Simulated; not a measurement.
# TlCl: from ε₂ to the dielectric constant ε∞

TlCl, cubic, space group Pm3̄m (No. 221), a = 3.834 Å. The run used PBE and spin–orbit coupling, for independent particles, on a mesh of 8 × 8 × 8 k-points, with Gaussian lines of 0.25 eV full width.

All transitions between bands add to the electrons' share of the dielectric constant, ε∞, each weighted by the inverse of its energy.

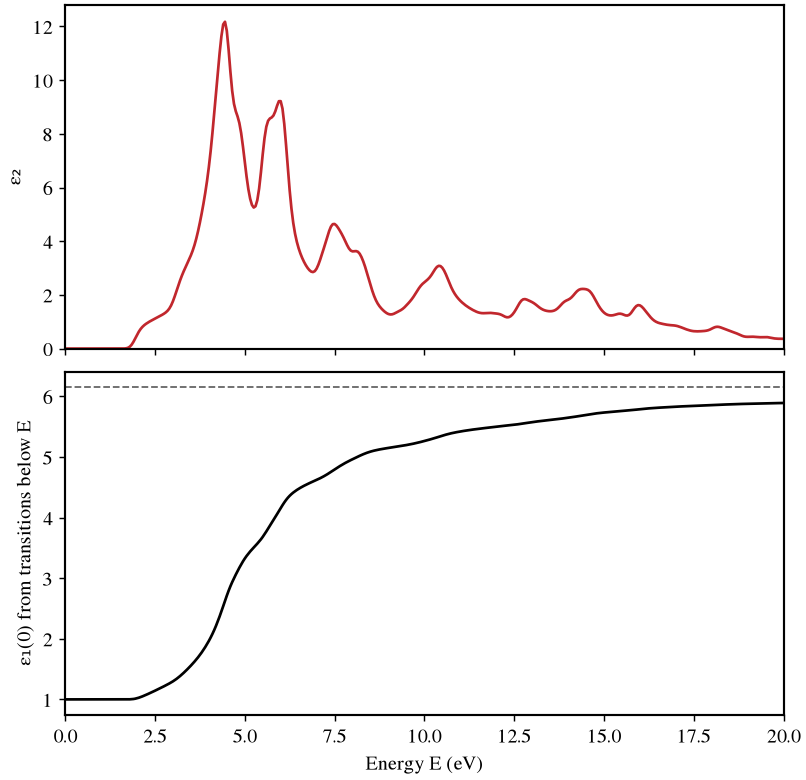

The lower curve adds up the transitions by ε₁(0) = 1 + (2/π) ∫ ε₂(E)/E dE, from zero to the energy on the axis. The dashed line marks where the run's own curve of ε₁ starts, 6.15. Half of what exceeds 1 is reached at 5.4 eV; transitions above 8 eV add 1.19. The integral ends at 5.89, so a small part comes from transitions beyond the plot. Weighted with E instead of 1/E, the same integral counts electrons: up to 20 eV it comes to 9.8 electrons for each TlCl.

Local fields, left out here, as a rule lower ε∞. The attraction between electron and hole is left out; it would move strength to lower energies. Since PBE tends to underestimate gaps, a measured ε∞ is probably lower.

Values given without a source come from calculations.

Measured cost: 33 s on 4 threads of Intel Xeon Platinum 8488C (Sapphire Rapids), shared host (SCF and optical response, PBE, spin-orbit, TlCl, 2 atoms, k-mesh 6×6×6, cutoff 420 eV, dense mesh 8×8×8).
